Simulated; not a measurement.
# CH₈GaNSi: a spread of methods and bases

Aim: run CH₈GaNSi under a spread of inputs, and see what each costs and gives.

The runs use an electronic-structure code, Gaussian basis; the settings change from run to run.

**1. The molecule**

An earlier PBE0-D4 in a triple-zeta def2 set relaxation fixed the geometry.

SMILES `[CH3][GaH][NH][SiH3]`, 12 atoms, charge 0, spin multiplicity 1.

Atoms are counted from 1 here; the program's logs count them from 0.

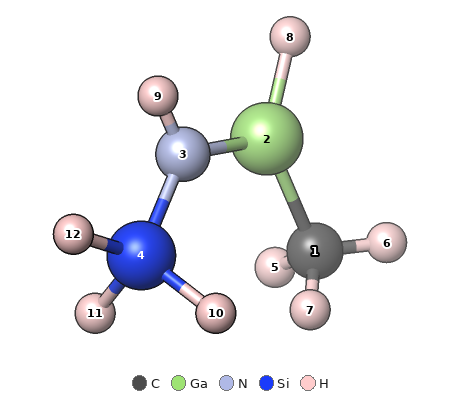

The geometry (carbon dark grey, gallium green, nitrogen light blue, silicon blue, hydrogen pink); atoms are numbered from 1 in the order of the file.

**2. B2GP-PLYP/def2-mTZVP**

Set apart from the defaults: atoms shaken by 0.08 Å, high accuracy.

Input file in.yaml:

```yaml
crystal:
  periodic: [false, false, false]
  atoms:
    - {symbol: C, position_ang: [-1.374928, 1.438531, -0.548853]}
    - {symbol: Ga, position_ang: [-0.898243, 0.239544, 1.029477]}
    - {symbol: N, position_ang: [0.556163, -0.927361, 0.753480]}
    - {symbol: Si, position_ang: [1.585242, -1.027505, -0.482472]}
    - {symbol: H, position_ang: [-1.968032, 0.818552, -1.179798]}
    - {symbol: H, position_ang: [-1.800741, 2.485566, -0.229684]}
    - {symbol: H, position_ang: [-0.501076, 1.528338, -1.164119]}
    - {symbol: H, position_ang: [-1.834780, 0.220051, 2.546882]}
    - {symbol: H, position_ang: [0.702190, -1.402007, 1.699727]}
    - {symbol: H, position_ang: [2.251135, 0.275636, -0.748827]}
    - {symbol: H, position_ang: [0.833844, -1.464046, -1.652820]}
    - {symbol: H, position_ang: [2.537069, -2.032245, -0.173133]}
basis:
  gaussian: {orbitals: def2-mTZVP}
hamiltonian: {xc: {name: B2GP-PLYP}}
accuracy: high
output: {forces: true}
```

The run is started by

```bash
$ dft run in.yaml --threads 4 --pin off --events-out ev --progress --plain --max-ram 10444MiB
```

The log of the run, shortened:

```text
Functional definition: B2GP-PLYP
  name "B2GP-PLYP"
  cite "Karton, Tarnopolsky, Lamère, Schatz & Martin, J. Phys. Chem. A 112, 12868 (2008) doi:10.1021/jp801805p"
  cite "Becke, Phys. Rev. A 38, 3098 (1988) doi:10.1103/PhysRevA.38.3098"
  cite "Lee, Yang & Parr, Phys. Rev. B 37, 785 (1988) doi:10.1103/PhysRevB.37.785"
[...]
2493 factors; integrals over basis functions are off by at most 1.2e-8 eV
[...]
mean field -62884.19768649 eV, -2310.9516405382 hartree, gradient 7.1e-8 eV, S^2 0.000000; 0 other end points of the search recorded, 0 dependent functions left out
16 core orbitals not correlated: weight in the atoms' cores, before any rotation towards them, 1.000 or more for the frozen orbitals, at most 0.000 for the correlated occupied ones
reference -62884.19771046 eV, -2310.9516414193 hartree; 17, 17 occupied and 87, 87 virtual orbitals, 2493 factors
second order -18.64421642 eV of doubles, -0.00000000 eV of singles
[...]
Total energy: -62890.90962837 eV, -2311.1982998531 hartree
Atom 0 at    -1.374928     1.438531    -0.548853 Å, force     0.217919     1.087824     1.820203 eV/Å
Atom 1 at    -0.898243     0.239544     1.029477 Å, force    -0.929602     0.480196     0.596228 eV/Å
Atom 2 at     0.556163    -0.927361     0.753480 Å, force    -3.494807     0.090732     6.071091 eV/Å
Atom 3 at     1.585242    -1.027505    -0.482472 Å, force     1.713501     0.407772    -2.658225 eV/Å
Atom 4 at    -1.968032     0.818552    -1.179798 Å, force    -1.401335     0.007124    -0.279121 eV/Å
Atom 5 at    -1.800741     2.485566    -0.229684 Å, force     0.613296    -2.341838    -0.974168 eV/Å
Atom 6 at    -0.501076     1.528338    -1.164119 Å, force     0.742045     0.646811     0.001017 eV/Å
Atom 7 at    -1.834780     0.220051     2.546882 Å, force     1.236172    -0.116722    -1.681079 eV/Å
Atom 8 at     0.702190    -1.402007     1.699727 Å, force     0.130973     0.643585    -2.132623 eV/Å
Atom 9 at     2.251135     0.275636    -0.748827 Å, force     0.077755    -0.125809    -0.226694 eV/Å
Atom 10 at     0.833844    -1.464046    -1.652820 Å, force    -0.026766     0.058623    -0.664876 eV/Å
Atom 11 at     2.537069    -2.032245    -0.173133 Å, force     1.120848    -0.838297     0.128247 eV/Å
Dipole moment:    -0.039952     0.024004     0.145317 e Å
```

It took 8.5 s on 4 threads of Intel Xeon 6975P-C, shared host; peak memory 0.65 GiB.

Largest force 7.006 eV/Å, dipole 0.73 D.

**3. SPW92/6-31G***

Input file in.yaml:

```yaml
crystal:
  periodic: [false, false, false]
  atoms:
    - {symbol: C, position_ang: [-1.356580, 1.389851, -0.534111]}
    - {symbol: Ga, position_ang: [-0.974468, 0.269447, 1.027309]}
    - {symbol: N, position_ang: [0.479156, -0.854579, 0.898619]}
    - {symbol: Si, position_ang: [1.564961, -1.047924, -0.423690]}
    - {symbol: H, position_ang: [-2.107697, 0.903113, -1.162557]}
    - {symbol: H, position_ang: [-1.755559, 2.361548, -0.238421]}
    - {symbol: H, position_ang: [-0.463123, 1.545765, -1.141484]}
    - {symbol: H, position_ang: [-1.767979, 0.201032, 2.374956]}
    - {symbol: H, position_ang: [0.663930, -1.435205, 1.703024]}
    - {symbol: H, position_ang: [2.285936, 0.216432, -0.747500]}
    - {symbol: H, position_ang: [0.858739, -1.459549, -1.670182]}
    - {symbol: H, position_ang: [2.572704, -2.089930, -0.085962]}
basis:
  gaussian: {orbitals: "6-31G*"}
hamiltonian: {xc: {name: SPW92}}
```

Same command.

The log of the run:

```text
Functional definition: SPW92
  name "SPW92"
  cite "Dirac, Proc. Camb. Phil. Soc. 26, 376 (1930) doi:10.1017/S0305004100016108"
  cite "Slater, Phys. Rev. 81, 385 (1951) doi:10.1103/PhysRev.81.385"
  cite "Perdew & Wang, Phys. Rev. B 45, 13244 (1992) doi:10.1103/PhysRevB.45.13244"
  exchange = slater_x
  correlation = pw_c
1305 factors; their error is unknown
mean field evaluation 1: about -62751.4608 eV, gradient 9.1e1 eV
mean field evaluation 2: about -62682.2161 eV, gradient 1.7e2 eV
mean field evaluation 4: about -62767.2041 eV, gradient 1.8e1 eV
mean field evaluation 8: about -62767.9846 eV, gradient 1.1e-1 eV
mean field evaluation 16: about -62767.9212 eV, gradient 2.4e-4 eV
mean field -62767.92121351 eV, -2306.6785589716 hartree, gradient 2.8e-5 eV, S^2 0.000000; 0 other end points of the search recorded, 0 dependent functions left out
reference -62767.92126002 eV, -2306.6785606805 hartree; 33, 33 occupied and 67, 67 virtual orbitals, 1305 factors
Total energy: -62767.92126002 eV, -2306.6785606805 hartree
```

Run time: 0.4 s. Hardware: 4 threads of Intel Xeon 6975P-C, shared host.

**4. SPW92/cc-pVTZ**

Options: a grid of angular degree 11.

in.yaml: that of step 3 with these lines changed.

```diff
@@ -16,3 +16,4 @@
 basis:
-  gaussian: {orbitals: "6-31G*"}
+  gaussian: {orbitals: cc-pVTZ, final_grid: {core_spheres: 5, valence_spheres: 4, degree: 11}}
 hamiltonian: {xc: {name: SPW92}}
+output: {forces: true}
```

Same command.

The log of the run, shortened:

```text
Functional definition: SPW92
  name "SPW92"
  cite "Dirac, Proc. Camb. Phil. Soc. 26, 376 (1930) doi:10.1017/S0305004100016108"
  cite "Slater, Phys. Rev. 81, 385 (1951) doi:10.1103/PhysRev.81.385"
  cite "Perdew & Wang, Phys. Rev. B 45, 13244 (1992) doi:10.1103/PhysRevB.45.13244"
[...]
1457 factors; their error is unknown
[...]
mean field -62778.49653164 eV, -2307.0671947443 hartree, gradient 4.0e-5 eV, S^2 0.000000; 0 other end points of the search recorded, 0 dependent functions left out
[...]
reference -62778.49657000 eV, -2307.0671961541 hartree; 33, 33 occupied and 216, 216 virtual orbitals, 1457 factors
Total energy: -62778.49657000 eV, -2307.0671961541 hartree
Atom 0 at    -1.356580     1.389851    -0.534111 Å, force     0.117964    -0.486147     0.467844 eV/Å
Atom 1 at    -0.974468     0.269447     1.027309 Å, force     0.125790     0.117549    -0.327497 eV/Å
Atom 2 at     0.479156    -0.854579     0.898619 Å, force    -0.427310     0.427183    -0.087544 eV/Å
Atom 3 at     1.564961    -1.047924    -0.423690 Å, force    -0.059901     0.027452     0.004321 eV/Å
Atom 4 at    -2.107697     0.903113    -1.162557 Å, force    -0.200681    -0.077740    -0.174366 eV/Å
Atom 5 at    -1.755559     2.361548    -0.238421 Å, force    -0.093204     0.230216     0.157562 eV/Å
Atom 6 at    -0.463123     1.545765    -1.141484 Å, force     0.279998     0.005715    -0.142767 eV/Å
Atom 7 at    -1.767979     0.201032     2.374956 Å, force     0.047903    -0.004104    -0.059786 eV/Å
Atom 8 at     0.663930    -1.435205     1.703024 Å, force     0.062659    -0.241655     0.343879 eV/Å
Atom 9 at     2.285936     0.216432    -0.747500 Å, force     0.103858     0.199054    -0.035261 eV/Å
Atom 10 at     0.858739    -1.459549    -1.670182 Å, force    -0.124185    -0.051418    -0.172877 eV/Å
Atom 11 at     2.572704    -2.089930    -0.085962 Å, force     0.167109    -0.146105     0.026492 eV/Å
Dipole moment:    -0.106845     0.028475     0.096827 e Å
```

It took 0.9 s on 4 threads of Intel Xeon 6975P-C, shared host; peak memory 0.33 GiB.

Largest force 0.685 eV/Å, dipole 0.71 D.

**5. HSE06/6-31G**

Options: D3(BJ) dispersion, the search for lower states set to off.

in.yaml: that of step 4 with these lines changed.

```diff
@@ -16,4 +16,4 @@
 basis:
-  gaussian: {orbitals: cc-pVTZ, final_grid: {core_spheres: 5, valence_spheres: 4, degree: 11}}
-hamiltonian: {xc: {name: SPW92}}
-output: {forces: true}
+  gaussian: {orbitals: 6-31G}
+hamiltonian: {xc: {name: HSE06}, dispersion: d3bj}
+scf: {lower_state_search: off}
```

The command is unchanged.

The log of the run, shortened:

```text
Functional definition: HSE06
  name "HSE06"
  cite "Heyd, Scuseria & Ernzerhof, J. Chem. Phys. 118, 8207 (2003) doi:10.1063/1.1564060"
  cite "Krukau, Vydrov, Izmaylov & Scuseria, J. Chem. Phys. 125, 224106 (2006) doi:10.1063/1.2404663"
  cite "Heyd & Scuseria, J. Chem. Phys. 120, 7274 (2004) doi:10.1063/1.1668634"
  cite "Ernzerhof & Perdew, J. Chem. Phys. 109, 3313 (1998) doi:10.1063/1.476928"
  cite "Perdew, Burke & Ernzerhof, Phys. Rev. Lett. 77, 3865 (1996) doi:10.1103/PhysRevLett.77.3865"
  parent pbe
[...]
  # The whole range is PBE's own exchange, as in plane waves. The composition of these papers is wPBEh.
[...]
908 factors; integrals over basis functions are off by at most 5.7e-4 eV
138 factors; integrals over basis functions are off by at most 3.6e-7 eV
[...]
mean field -62888.87313403 eV, -2311.1234600663 hartree, gradient 7.5e-6 eV, S^2 0.000000; 0 other end points of the search recorded, 0 dependent functions left out
reference -62888.87318310 eV, -2311.1234618697 hartree; 33, 33 occupied and 43, 43 virtual orbitals, 908 factors
Total energy: -62889.05004220 eV, -2311.1299613216 hartree
Checks for a lower state left out: stability, starts, cluster_reference, orbital_swaps, neighbouring_geometries, increment
```

It took 0.6 s on 4 threads of Intel Xeon 6975P-C, shared host.

**6. RPA/x2c-TZVPPall**

Set apart from the defaults: coordinates scaled by 0.92.

Input file in.yaml:

```yaml
crystal:
  periodic: [false, false, false]
  atoms:
    - {symbol: C, position_ang: [-1.248054, 1.278663, -0.491383]}
    - {symbol: Ga, position_ang: [-0.896511, 0.247891, 0.945124]}
    - {symbol: N, position_ang: [0.440824, -0.786213, 0.826729]}
    - {symbol: Si, position_ang: [1.439764, -0.964090, -0.389795]}
    - {symbol: H, position_ang: [-1.939081, 0.830864, -1.069553]}
    - {symbol: H, position_ang: [-1.615115, 2.172625, -0.219347]}
    - {symbol: H, position_ang: [-0.426073, 1.422104, -1.050166]}
    - {symbol: H, position_ang: [-1.626540, 0.184949, 2.184960]}
    - {symbol: H, position_ang: [0.610816, -1.320388, 1.566783]}
    - {symbol: H, position_ang: [2.103061, 0.199117, -0.687700]}
    - {symbol: H, position_ang: [0.790040, -1.342785, -1.536567]}
    - {symbol: H, position_ang: [2.366888, -1.922735, -0.079085]}
basis:
  gaussian: {orbitals: x2c-TZVPPall}
hamiltonian: {xc: {name: HF}}
correlation: {method: rpa}
```

Launched as before.

The log of the run:

```text
Functional definition: HF
  name "HF"
  cite "Fock, Z. Phys. 61, 126 (1930) doi:10.1007/BF01340294"
  parent pbe
  exchange = exact_x
  correlation = 0
1521 factors; integrals over basis functions are off by at most 1.4e-3 eV
mean field evaluation 1: about -63363.5924 eV, gradient 5.0e1 eV
mean field evaluation 2: about -63363.7596 eV, gradient 5.0e1 eV
mean field evaluation 4: about -63368.9278 eV, gradient 4.7e0 eV
mean field evaluation 8: about -63368.9959 eV, gradient 4.1e-1 eV
mean field -63368.99708935 eV, -2328.7676899846 hartree, gradient 2.5e-6 eV, S^2 0.000000; 0 other end points of the search recorded, 0 dependent functions left out
16 core orbitals not correlated: weight in the atoms' cores, before any rotation towards them, 1.000 or more for the frozen orbitals, at most 0.000 for the correlated occupied ones
reference -63368.99708935 eV, -2328.7676899846 hartree; 17, 17 occupied and 231, 231 virtual orbitals, 1521 factors
Total energy: -63394.18263816 eV, -2329.6932418319 hartree
Relativity: scalar
```

It took 3.2 s on 4 threads of Intel Xeon 6975P-C, shared host; peak memory 0.69 GiB.

[end of part 1 of 2]
